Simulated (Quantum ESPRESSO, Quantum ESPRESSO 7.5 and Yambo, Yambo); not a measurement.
# MoSe2 (P6_3/mmc): G0W0 with Yambo, start to end

How does a plane-wave GW calculation on MoSe2 (P6_3/mmc) run from the first input to the gap?

Program: Quantum ESPRESSO 7.5 and Yambo 5.3.0. Level of theory: PBE and many-body steps on it, plane waves. Results are calculated unless marked as measured.

The database entry behind the starting cell has ideal inner coordinates that were not refined, so it need not match the best structure at ambient conditions.

## Step 1: The structure

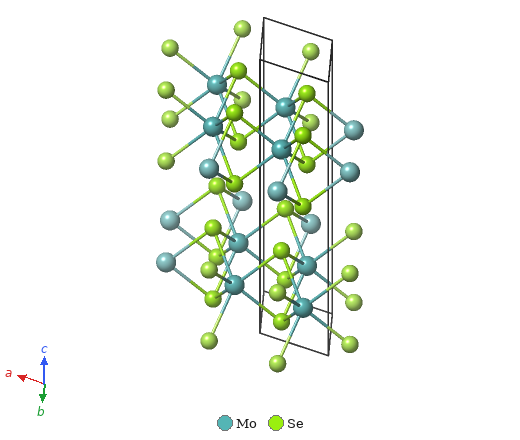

Start, viewed from a free direction; molybdenum teal, selenium green. 2×2×1 cells are drawn. Some periodic images of atoms are drawn too.

As a file:

```cif
data_structure
_symmetry_space_group_name_H-M 'P6_3/mmc'
_symmetry_Int_Tables_number 194
_cell_length_a 3.2880
_cell_length_b 3.2880
_cell_length_c 12.9000
_cell_angle_alpha 90.000
_cell_angle_beta 90.000
_cell_angle_gamma 120.000
_cell_volume 120.78
loop_
_atom_site_label
_atom_site_type_symbol
_atom_site_symmetry_multiplicity
_atom_site_Wyckoff_symbol
_atom_site_fract_x
_atom_site_fract_y
_atom_site_fract_z
_atom_site_occupancy
Mo1 Mo 2 c 0.33333 0.66667 0.25000 1
Se1 Se 4 f 0.33333 0.66667 0.62024 1
```

Geometry: measured (diffraction); atoms relaxed with PBE. The runs that relaxed it are not among those shown.

## Step 2: Ground state

This step: Quantum ESPRESSO 7.5; DFT, PBE, plane waves, norm-conserving pseudopotentials.

The ground-state density comes first.

The input, pw.in:

```
&control
  calculation = 'scf'
  prefix = 'x'
  outdir = 'o'
  pseudo_dir = 'pseudo'
/
&system
  ibrav = 0
  nat = 6
  ntyp = 2
  ecutwfc = 104.0
  nbnd = 69
  force_symmorphic = .true.
/
&electrons
  conv_thr = 1e-10
  electron_maxstep = 80
  mixing_beta = 0.5
/
ATOMIC_SPECIES
  Mo 95.95 Mo.upf
  Se 78.971 Se.upf
CELL_PARAMETERS angstrom
  3.2880000000 0.0000000000 0.0000000000
  -1.6440000000 2.8474915276 0.0000000000
  0.0000000000 0.0000000000 12.9000000000
ATOMIC_POSITIONS crystal
  Mo 0.3333333333 0.6666666667 0.2500000000
  Mo 0.6666666667 0.3333333333 0.7500000000
  Se 0.3333333333 0.6666666667 0.6202353616
  Se 0.6666666667 0.3333333333 0.1202353616
  Se 0.3333333333 0.6666666667 0.8797646383
  Se 0.6666666667 0.3333333333 0.3797646384
K_POINTS automatic
  6 6 2 0 0 0
```

Launch:

```console
$ OMP_NUM_THREADS=1 mpirun -n 8 pw.x -nk 8 -in pw.in > pw.out
```

Log:

```text
Program PWSCF v.7.5 starts

     This program is part of the open-source Quantum ESPRESSO suite
     for quantum simulation of materials; please cite
         "P. Giannozzi et al., J. Phys.:Condens. Matter 21 395502 (2009);
         "P. Giannozzi et al., J. Phys.:Condens. Matter 29 465901 (2017);
         "P. Giannozzi et al., J. Chem. Phys. 152 154105 (2020);
     in publications or presentations arising from this work. More details at
     Message from routine setup:
     using ibrav=0 with symmetry is DISCOURAGED, use correct ibrav instead

     G-vector sticks info

     bravais-lattice index     =            0
     lattice parameter (alat)  =       6.2134  a.u.
     unit-cell volume          =     815.0431 (a.u.)^3
     number of atoms/cell      =            6
     number of atomic types    =            2
     number of electrons       =       124.00
     number of Kohn-Sham states=           69
     kinetic-energy cutoff     =     104.0000  Ry
     charge density cutoff     =     416.0000  Ry
     scf convergence threshold =      1.0E-10
     mixing beta               =       0.5000
     number of iterations used =            8  plain     mixing
     Exchange-correlation= PBE
                           (   1   4   3   4   0   0   0)

     celldm(1)=   6.213419  celldm(2)=   0.000000  celldm(3)=   0.000000
     celldm(4)=   0.000000  celldm(5)=   0.000000  celldm(6)=   0.000000

     crystal axes: (cart. coord. in units of alat)
               a(1) = (   1.000000   0.000000   0.000000 )
               a(2) = (  -0.500000   0.866025   0.000000 )
               a(3) = (   0.000000   0.000000   3.923358 )

     reciprocal axes: (cart. coord. in units 2 pi/alat)
               b(1) = (  1.000000  0.577350 -0.000000 )
               b(2) = (  0.000000  1.154701  0.000000 )
               b(3) = (  0.000000 -0.000000  0.254884 )
     Pseudo is Norm-conserving + core correction, Zval = 14.0
     Generated using ONCVPSP code by D. R. Hamann
     Using radial grid of 1640 points,  6 beta functions with:
     Pseudo is Norm-conserving + core correction, Zval = 24.0
     Generated using ONCVPSP code by D. R. Hamann
     Using radial grid of 1214 points,  6 beta functions with:
     Mo               14.00    95.95000     Mo( 1.00)
     Se               24.00    78.97100     Se( 1.00)

     12 Sym. Ops., with inversion, found

   Cartesian axes

     site n.     atom                  positions (alat units)
         1        Mo     tau(   1) = (  -0.0000000   0.5773503   0.9808394  )
         2        Mo     tau(   2) = (   0.5000000   0.2886751   2.9425182  )
         3        Se     tau(   3) = (  -0.0000000   0.5773503   2.4334052  )
         4        Se     tau(   4) = (   0.5000000   0.2886751   0.4717263  )
         5        Se     tau(   5) = (  -0.0000000   0.5773503   3.4516313  )
         6        Se     tau(   6) = (   0.5000000   0.2886751   1.4899525  )

     number of k points=    14
                       cart. coord. in units 2pi/alat
        k(    1) = (   0.0000000   0.0000000   0.0000000), wk =   0.0277778
        k(    2) = (   0.0000000   0.0000000  -0.1274419), wk =   0.0277778
        k(    3) = (   0.0000000   0.1924501   0.0000000), wk =   0.1666667
        k(    4) = (   0.0000000   0.1924501  -0.1274419), wk =   0.1666667
        k(    5) = (   0.0000000   0.3849002   0.0000000), wk =   0.1666667
        k(    6) = (   0.0000000   0.3849002  -0.1274419), wk =   0.1666667
        k(    7) = (   0.0000000  -0.5773503   0.0000000), wk =   0.0833333
        k(    8) = (   0.0000000  -0.5773503  -0.1274419), wk =   0.0833333
        k(    9) = (   0.1666667   0.2886751   0.0000000), wk =   0.1666667
        k(   10) = (   0.1666667   0.2886751  -0.1274419), wk =   0.1666667
        k(   11) = (   0.1666667   0.4811252   0.0000000), wk =   0.3333333
        k(   12) = (   0.1666667   0.4811252  -0.1274419), wk =   0.3333333
        k(   13) = (   0.3333333   0.5773503   0.0000000), wk =   0.0555556
        k(   14) = (   0.3333333   0.5773503  -0.1274419), wk =   0.0555556

     Dense  grid:   116841 G-vectors     FFT dimensions: (  45,  45, 160)

     Initial potential from superposition of free atoms

     starting charge     123.9968, renormalised to     124.0000
     Starting wfcs are   72 randomized atomic wfcs

     per-process dynamical memory:   124.4 Mb

     Self-consistent Calculation

     iteration #  1     ecut=   104.00 Ry     beta= 0.50

     Threshold (ethr) on eigenvalues was too large:
     Diagonalizing with lowered threshold

     total energy              =   -2987.27710821 Ry
     estimated scf accuracy    <       0.59183391 Ry

     iteration #  2     ecut=   104.00 Ry     beta= 0.50

     total energy              =   -2987.13496627 Ry
     estimated scf accuracy    <       2.50211906 Ry

     iteration #  3     ecut=   104.00 Ry     beta= 0.50

     total energy              =   -2987.49939919 Ry
     estimated scf accuracy    <       0.08914457 Ry

     iteration #  4     ecut=   104.00 Ry     beta= 0.50

     total energy              =   -2987.50504296 Ry
     estimated scf accuracy    <       0.00580493 Ry

     iteration #  5     ecut=   104.00 Ry     beta= 0.50

     total energy              =   -2987.50607724 Ry
     estimated scf accuracy    <       0.00196079 Ry

     iteration #  6     ecut=   104.00 Ry     beta= 0.50

     total energy              =   -2987.50621701 Ry
     estimated scf accuracy    <       0.00053037 Ry

     iteration #  7     ecut=   104.00 Ry     beta= 0.50

     total energy              =   -2987.50627619 Ry
     estimated scf accuracy    <       0.00009515 Ry

     iteration #  8     ecut=   104.00 Ry     beta= 0.50

     total energy              =   -2987.50627921 Ry
     estimated scf accuracy    <       0.00001048 Ry

     iteration #  9     ecut=   104.00 Ry     beta= 0.50

     total energy              =   -2987.50628118 Ry
     estimated scf accuracy    <       0.00000087 Ry

     iteration # 10     ecut=   104.00 Ry     beta= 0.50

     total energy              =   -2987.50628124 Ry
     estimated scf accuracy    <       0.00000006 Ry

     iteration # 11     ecut=   104.00 Ry     beta= 0.50

     total energy              =   -2987.50628125 Ry
     estimated scf accuracy    <          2.2E-09 Ry

     iteration # 12     ecut=   104.00 Ry     beta= 0.50

     total energy              =   -2987.50628125 Ry
     estimated scf accuracy    <          1.4E-10 Ry

     iteration # 13     ecut=   104.00 Ry     beta= 0.50

     End of self-consistent calculation

          k = 0.0000 0.0000 0.0000 ( 14581 PWs)   bands (ev):

  -194.5484-194.5484-194.5484-194.5484-134.0470-134.0470-134.0470-134.0470
  -134.0470-134.0470-134.0470-134.0470-133.9988-133.9988-133.9988-133.9988
   -47.6119 -47.6119 -34.2403 -34.2403 -34.2403 -34.2403 -34.2400 -34.2400
   -34.2400 -34.2400 -34.1989 -34.1989 -34.1986 -34.1986 -34.1980 -34.1980
   -34.1977 -34.1977 -34.1836 -34.1832 -34.1815 -34.1812 -21.7761 -21.7760
   -21.5788 -21.5788 -21.5788 -21.5788  -1.2498  -0.9353  -0.3355   0.1298
     7.1142   8.2967  10.1564  11.0942  11.0942  11.1117  11.1117  12.0668
    12.0668  12.1182  12.1182  12.4608  12.8086  13.5667  16.0601  16.0601
    16.1352  16.1352  16.2130  16.2130  16.4276

          k = 0.0000 0.0000-0.1274 ( 14564 PWs)   bands (ev):

  -194.5484-194.5484-194.5484-194.5484-134.0470-134.0470-134.0470-134.0470
  -134.0470-134.0470-134.0470-134.0470-133.9988-133.9988-133.9988-133.9988
   -47.6119 -47.6119 -34.2403 -34.2403 -34.2403 -34.2403 -34.2400 -34.2400
   -34.2400 -34.2400 -34.1988 -34.1988 -34.1988 -34.1988 -34.1978 -34.1978
   -34.1978 -34.1978 -34.1834 -34.1834 -34.1814 -34.1814 -21.7760 -21.7760
   -21.5788 -21.5788 -21.5788 -21.5788  -1.1259  -1.1259  -0.0716  -0.0716
[...]
16.0776  16.0776  16.3400  16.3400  16.3400

          k = 0.0000 0.1925 0.0000 ( 14561 PWs)   bands (ev):

  -194.5484-194.5484-194.5484-194.5484-134.0470-134.0470-134.0470-134.0470
  -134.0470-134.0470-134.0470-134.0470-133.9988-133.9988-133.9988-133.9988
[...]
-34.2389 -34.2389 -34.1991 -34.1990 -34.1987 -34.1987 -34.1986 -34.1983
   -34.1981 -34.1978 -34.1830 -34.1828 -34.1810 -34.1807 -21.7614 -21.7614
   -21.6462 -21.6462 -21.5942 -21.5942  -0.8726  -0.5693  -0.1053   0.3145
     7.5595   8.7186   9.7605  10.1887  10.2720  10.9071  11.4460  11.4915
    11.5186  11.5915  11.9338  12.4914  12.7761  12.9329  15.1492  15.5006
    15.6918  15.7108  15.8927  15.9710  16.4510

          k = 0.0000 0.1925-0.1274 ( 14566 PWs)   bands (ev):

     [... further k-points ...]

     highest occupied, lowest unoccupied level (ev):    13.5667   14.4100

!    total energy              =   -2987.50628125 Ry
     estimated scf accuracy    <          2.3E-12 Ry

     The total energy is the sum of the following terms:
     one-electron contribution =   -2433.06005365 Ry
     hartree contribution      =    1141.59385716 Ry
     xc contribution           =    -272.18382480 Ry
     ewald contribution        =   -1423.85625995 Ry

     convergence has been achieved in  13 iterations

     XML data file, charge density, pseudopotentials, collected wavefunctions

=------------------------------------------------------------------------------=
   JOB DONE.
=------------------------------------------------------------------------------=
```

The job ended after 64 s (8 MPI ranks of Arm Neoverse V1, shared host; peak memory 1.7 GiB; 8.5 min of CPU time).

This step gave:

* total energy: -40647.0937 eV
* gap: 0.8434 eV
* k of the valence top: 0, 0, 0
* k of the conduction bottom: 0.1667, 0.1667, 0
* least direct gap: 1.442 eV

The gap is indirect, with the least direct gap 0.60 eV higher.

(Continued in part 2 of 3.)

[Paths, hosts, dates, memory and timing lines, banners, echoed tables and standing remarks are left out of the program output.]

[Logs are printed without paths, hosts, clocks, repeated set-up lines and the standing remarks that a program may print on its own settings, such as how far it seeks lower states.]

[Runs of the session that timed out or met a known fault of the program may be left out.]

[Hosts, paths, dates, database ids (printed as entryN), source tags and the programs' standing remarks are cut or masked in the printed files.]
